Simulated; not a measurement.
# Bands of MoS₂ along high-symmetry lines, by element

Three layers of MoS₂, with a = 3.169 Å in the plane. Calculated with the PBE functional and spin–orbit coupling (a plane-wave cutoff of 420 eV and 12 × 12 × 1 k-points). The size of the dots shows how much of each state lies on each element, as shares of the weight projected on atoms.

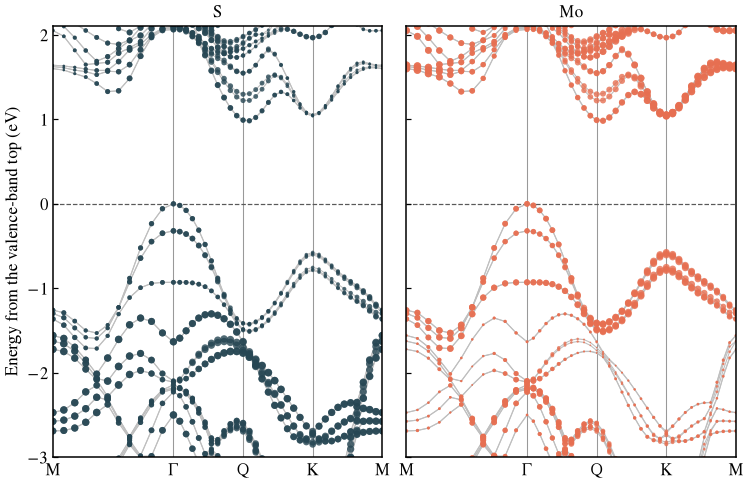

At the valence-band top, at Γ, 55 % of the weight lies on Mo and 45 % on S. At the conduction-band bottom, between Q and K (about 9 % of the way from Q), 58 % of the weight lies on Mo and 42 % on S. Along this path the valence-band top lies at Γ and the conduction-band bottom between Q and K (about 9 % of the way from Q). The gap between them is 0.98 eV and indirect; the smallest vertical gap is 1.61 eV, at K. PBE as a rule gives too small a gap, so the measured one is probably larger.

Run time: 2.9 min on 4 threads of Intel Xeon at 2.50GHz (Skylake/Cascade Lake), shared host (SCF and bands, PBE+D3(BJ), spin-orbit, MoS2, 9 atoms, k-mesh 12×12×1, cutoff 420 eV).
